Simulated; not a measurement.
**Single-point calculation, with input and output: C₂H₆GeO**

C₂H₆GeO, multiplicity 5, computed with UKS PBEsol-d3bj/aug-cc-pVDZ.

Some settings of this run were made unusual or wrong on purpose. The geometry comes from this level: PBE0-D4/def2-TZVP.

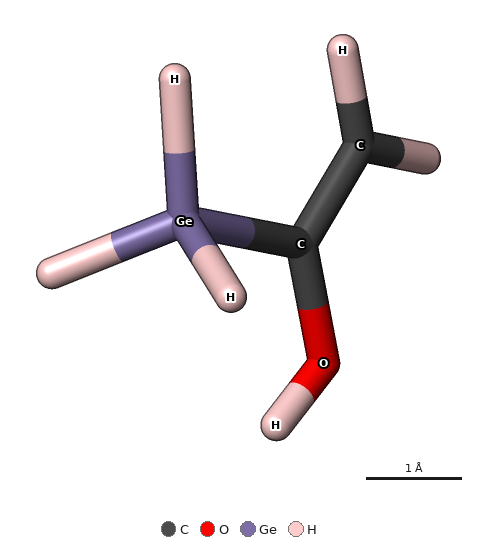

The structure as given in the input (stick view, seen at a tilt). Sticks mark near contacts. Bond lengths as drawn: C–C 1.33 Å, C–Ge 1.95 Å, C–H 1.08 to 1.09 Å, C–O 1.37 Å, Ge–H 1.53 to 1.54 Å and H–O 0.96 Å.

The input
```yaml
crystal:
  periodic: [false, false, false]
  atoms:
    - {symbol: C, position_ang: [-0.989068, 1.132257, -0.638749]}
    - {symbol: C, position_ang: [-0.019638, 0.225431, -0.563749]}
    - {symbol: O, position_ang: [0.728208, -0.050802, -1.671956]}
    - {symbol: Ge, position_ang: [0.356438, -0.722673, 1.103081]}
    - {symbol: H, position_ang: [-1.196391, 1.656941, -1.565694]}
    - {symbol: H, position_ang: [-1.591513, 1.363990, 0.228188]}
    - {symbol: H, position_ang: [1.389653, -0.717827, -1.478382]}
    - {symbol: H, position_ang: [0.195808, -2.238257, 0.879651]}
    - {symbol: H, position_ang: [-0.606729, -0.235328, 2.189192]}
    - {symbol: H, position_ang: [1.816433, -0.464834, 1.521219]}
basis:
  gaussian: {orbitals: aug-cc-pVDZ}
magnetization: {spin_polarized: true, initial_magnetization: 4}
hamiltonian: {xc: {name: PBEsol}, dispersion: d3bj}
```

Command:
```bash
dft run in.yaml --threads 4 --pin off --events-out ev --progress --plain --max-ram 10444MiB
```

What the program printed
```
Functional definition: PBEsol
  name "PBEsol"
  cite "Perdew et al., Phys. Rev. Lett. 100, 136406 (2008) doi:10.1103/PhysRevLett.100.136406"
  cite "Perdew, Burke & Ernzerhof, Phys. Rev. Lett. 77, 3865 (1996) doi:10.1103/PhysRevLett.77.3865"
  parent pbesol
  exchange = pbesol_x
  correlation = pbesol_c
1464 factors; their error is unknown
mean field evaluation 1: about -60621.9396 eV, gradient 7.0e1 eV
mean field evaluation 2: about -59983.4058 eV, gradient 2.4e2 eV
mean field evaluation 4: about -60621.0720 eV, gradient 7.9e1 eV
mean field evaluation 8: about -60654.3475 eV, gradient 1.6e0 eV
mean field evaluation 16: about -60654.3271 eV, gradient 3.9e-2 eV
mean field evaluation 32: about -60651.4152 eV, gradient 1.4e1 eV
mean field evaluation 64: about -60653.7220 eV, gradient 4.1e0 eV
mean field evaluation 96: about -60653.1829 eV, gradient 9.8e-1 eV
mean field -60654.32710273 eV, -2229.0054080458 hartree, gradient 2.7e-5 eV, S^2 6.005101; 10 other end points of the search recorded, 0 dependent functions left out
reference -60654.32718805 eV, -2229.0054111813 hartree; 31, 27 occupied and 128, 132 virtual orbitals, 1464 factors
Total energy: -60654.40225699 eV, -2229.0081699140 hartree
```

What the run reported

```json
{"quantity": "outcome", "value": "converged"}
{"quantity": "total energy", "value": "−60654.4023 eV"}
{"quantity": "mean-field energy", "value": "−60654.3272 eV"}
{"quantity": "dispersion energy", "value": "−0.0751 eV"}
{"quantity": "⟨S²⟩", "value": "6.005"}
{"quantity": "SCF solution under orbital rotations", "value": "stable"}
{"quantity": "hardware", "value": "4 threads of Arm Neoverse V1, 23 GiB of memory available, shared host"}
{"quantity": "wall time", "value": "13 s (CPU time 47 s)"}
{"quantity": "peak memory", "value": "0.39 GiB"}
```

Diagnosis

The input was spoiled on purpose: spin. The program still converged, but the numbers can't be taken as results for the intended system.
